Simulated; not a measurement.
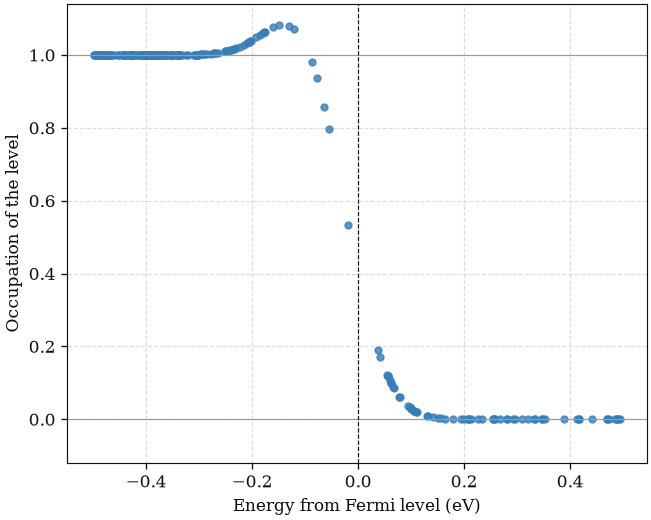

Occupations of the one-electron levels of the k mesh against their energy, from a run on EuMn₂As₂, space group P-3m1 (No. 164), 10 atoms in the cell, with the program.

### Which smearing scheme was used (Fermi-Dirac, Gaussian, Methfessel-Paxton or cold), and about what width?

cold (Marzari-Vanderbilt) smearing with a width of 0.1 eV. The occupations overshoot 1 below the Fermi level (up to 1.08) but never turn negative, and they are not symmetric about it.

The run behind this (10 atoms in its input) took 3.1 min of wall time on one thread of Intel Xeon 6975P-C (Granite Rapids). The host was shared with other jobs. The program was a development build.
